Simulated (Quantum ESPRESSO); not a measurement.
# Infrared and Raman spectrum of SnS₂ from first principles

Berndtite-2T (SnS₂) in the trigonal space group P3̄m1, with a = 3.635 Å and c = 5.690 Å. The modes were computed with LDA in Quantum ESPRESSO (a plane-wave cutoff of 980 eV and 9 × 9 × 6 k-points), at the computed lattice constants. Each line is drawn with a width of 6 cm⁻¹, chosen for the plot; the lines are those of transverse modes, and the longitudinal ones of polar modes lie higher.

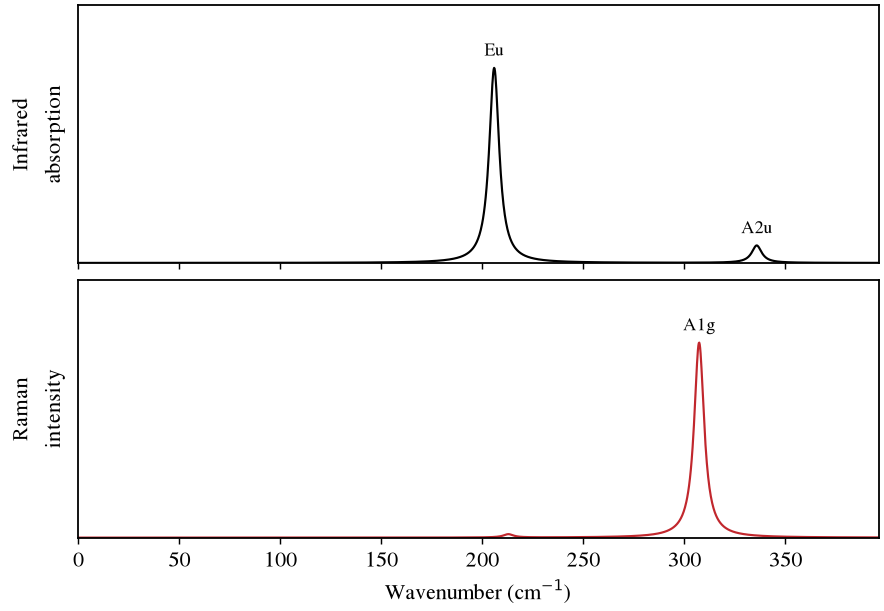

Of the 9 modes at the zone centre three are acoustic. The other 6 lie at four frequencies. The strongest infrared line is the Eu one at 205.9 cm⁻¹. In the Raman spectrum the A1g mode at 307.3 cm⁻¹ stands out. No mode appears in both spectra, as must be in a crystal with inversion symmetry.

Measured cost of this study's runs, whether or not they are used above (LDA, SnS2, 3 atoms, k-mesh 9×9×6, cutoff 72 Ry), on shared hosts:

| program | run | hardware | wall time |
| --- | --- | --- | --- |
| Quantum ESPRESSO's pw.x | SCF | 8 MPI ranks of Intel Xeon at 2.70GHz | 19 s |
| Quantum ESPRESSO's ph.x | phonons by linear response | 8 MPI ranks of Intel Xeon at 2.70GHz | 19 min |
| Quantum ESPRESSO's dynmat.x | zone-centre modes, IR and Raman | 1 thread of Intel Xeon at 2.70GHz | 0.68 s |

Each time is that of one step. Some steps read the files of earlier runs, which need not all be listed here.

[This study's Quantum ESPRESSO runs used a patched development version (8.0dev).]
